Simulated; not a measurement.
# MnAu₄: which moments are parallel?

MnAu₄ (space group I4/m, No. 87). Collinear spins, PBEsol. Red arrows stand for moments up, blue ones for moments down; the arrows' direction in space is only a way to draw them. Other atoms are drawn small. Thin lines mark a cell that repeats in the calculation.

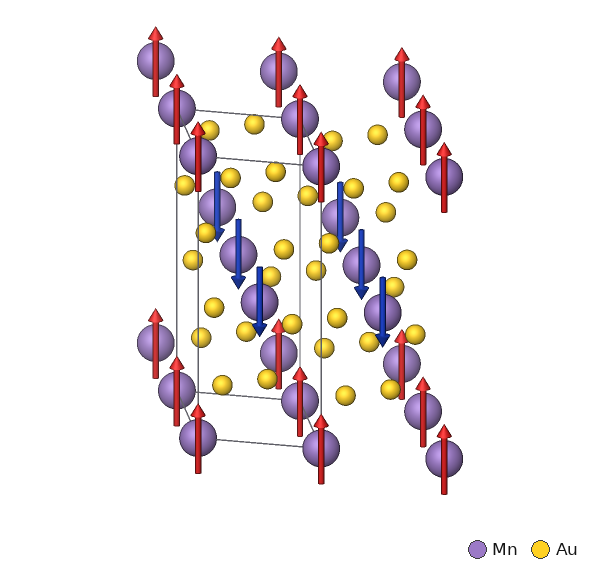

The Mn atoms carry 4.03 μB each, as the program attributes them to the atoms. Counted once each, as many moments point up as down, so the order is antiferromagnetic; the picture shows some atoms more than once. Seen from any one Mn atom, both Mn at 4.00 Å are parallel; of the 8 Mn at 5.03 Å, 4 are parallel and 4 antiparallel; all four Mn at 6.53 Å are antiparallel. Whether this order is the lowest in energy takes runs of other orders to tell.

Cost of the run (SCF, PBEsol, spin-polarised, MnAu4, 10 atoms, k-mesh 14×14×7, cutoff 420 eV): 2.9 min of wall time on 4 threads of Arm Neoverse V1, shared host.
